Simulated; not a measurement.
## Run report: C₂H₅NOSSi, single-point calculation

The run: single-point calculation of C₂H₅NOSSi, multiplicity 7. Method and program: UKS LC-wPBE/aug-cc-pVTZ.

Some settings of this run were made unusual or wrong on purpose. The geometry comes from this level: PBE0-D4/def2-TZVP. Figures and captions count atoms from 1; the log counts them from 0 in places.

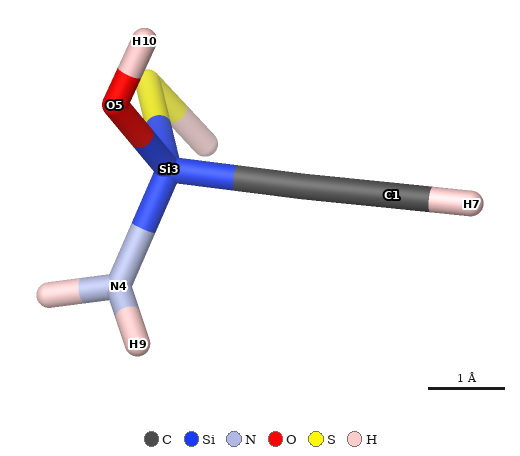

The input geometry (stick view, seen at a tilt; atoms are numbered from 1 in the order of the input).

**Outcome**

| quantity | value |
| --- | --- |
| outcome | converged |
| total energy | −24384.8991 eV |
| ⟨S²⟩ | 12.027 |
| SCF solution under orbital rotations | stable |
| largest force (length of the vector) | 24.643 eV/Å |
| dipole moment | 3.06 D |
| hardware | 4 threads of Arm Neoverse V1, 23 GiB of memory available, shared host |
| wall time | 35 s (CPU time 2.2 min) |
| peak memory | 1.9 GiB |

This input holds a deliberate fault: spin. The run converged all the same; its numbers are those of the faulty input and shouldn't be used.

**Input file**
```yaml
crystal:
  periodic: [false, false, false]
  atoms:
    - {symbol: C, position_ang: [2.500297, 0.086531, -0.566589]}
    - {symbol: C, position_ang: [1.325064, 0.127891, -0.297690]}
    - {symbol: Si, position_ang: [-0.460274, 0.221664, 0.076242]}
    - {symbol: N, position_ang: [-0.800745, -0.990571, 1.203841]}
    - {symbol: O, position_ang: [-0.829786, 1.722115, 0.621982]}
    - {symbol: S, position_ang: [-1.637625, -0.059495, -1.676210]}
    - {symbol: H, position_ang: [3.538720, 0.046744, -0.804630]}
    - {symbol: H, position_ang: [-1.749730, -1.260300, 1.402112]}
    - {symbol: H, position_ang: [-0.174601, -1.181116, 1.968821]}
    - {symbol: H, position_ang: [-0.576518, 2.467626, 0.074402]}
    - {symbol: H, position_ang: [-1.069402, -1.238092, -1.981681]}
basis:
  gaussian: {orbitals: aug-cc-pVTZ}
magnetization: {spin_polarized: true, initial_magnetization: 6}
hamiltonian: {xc: {name: LC-wPBE}}
output: {forces: true}
```

Run as:
```bash
dft run in.yaml --threads 4 --pin off --events-out ev --progress --plain --max-ram 10444MiB
```

**Log**
```
Functional definition: LC-wPBE
  name "LC-wPBE"
  cite "Vydrov & Scuseria, J. Chem. Phys. 125, 234109 (2006) doi:10.1063/1.2409292"
  cite "Heyd & Scuseria, J. Chem. Phys. 120, 7274 (2004) doi:10.1063/1.1668634"
  cite "Ernzerhof & Perdew, J. Chem. Phys. 109, 3313 (1998) doi:10.1063/1.476928"
  cite "Perdew, Burke & Ernzerhof, Phys. Rev. Lett. 77, 3865 (1996) doi:10.1103/PhysRevLett.77.3865"
  parent pbe
  parameter omega = 0.4/bohr
  exchange = pbe_x_sr(omega) + exact_x_lr(omega)
  correlation = pbe_c
1809 factors; their error is unknown
850 factors; integrals over basis functions are off by at most 3.8e-5 eV
mean field evaluation 1: about -24358.1465 eV, gradient 6.4e1 eV
mean field evaluation 2: about -24264.1908 eV, gradient 1.3e2 eV
mean field evaluation 4: about -24379.1238 eV, gradient 2.4e1 eV
mean field evaluation 8: about -24383.7905 eV, gradient 3.0e0 eV
mean field evaluation 16: about -24384.9485 eV, gradient 2.1e-1 eV
mean field evaluation 32: about -24384.8991 eV, gradient 2.6e-4 eV
mean field -24384.89913538 eV, -896.1285145468 hartree, gradient 6.1e-5 eV, S^2 12.026533; 4 other end points of the search recorded, 0 dependent functions left out
the calculation of the forces begins
reference -24384.89913540 eV, -896.1285145475 hartree; 34, 28 occupied and 365, 371 virtual orbitals, 1809 factors
Total energy: -24384.89913540 eV, -896.1285145475 hartree
Atom 0 at     2.500297     0.086531    -0.566589 Å, force    23.184955    -0.798550    -5.277259 eV/Å
Atom 1 at     1.325064     0.127891    -0.297690 Å, force   -24.047983     0.846198     5.317324 eV/Å
Atom 2 at    -0.460274     0.221664     0.076242 Å, force     2.583148     0.322898     0.640188 eV/Å
Atom 3 at    -0.800745    -0.990571     1.203841 Å, force    -0.666210    -0.055512    -0.007935 eV/Å
Atom 4 at    -0.829786     1.722115     0.621982 Å, force    -0.091521     0.180900     0.221125 eV/Å
Atom 5 at    -1.637625    -0.059495    -1.676210 Å, force    -3.040383     4.396123     0.397468 eV/Å
Atom 6 at     3.538720     0.046744    -0.804630 Å, force    -0.225941    -0.021188    -0.019003 eV/Å
Atom 7 at    -1.749730    -1.260300     1.402112 Å, force     0.034783    -0.088803     0.113208 eV/Å
Atom 8 at    -0.174601    -1.181116     1.968821 Å, force    -0.030805     0.010570    -0.140003 eV/Å
Atom 9 at    -0.576518     2.467626     0.074402 Å, force    -0.121549    -0.009146     0.000100 eV/Å
Atom 10 at    -1.069402    -1.238092    -1.981681 Å, force     2.421505    -4.783489    -1.245214 eV/Å
Dipole moment:     0.339767     0.355403     0.405218 e Å
```
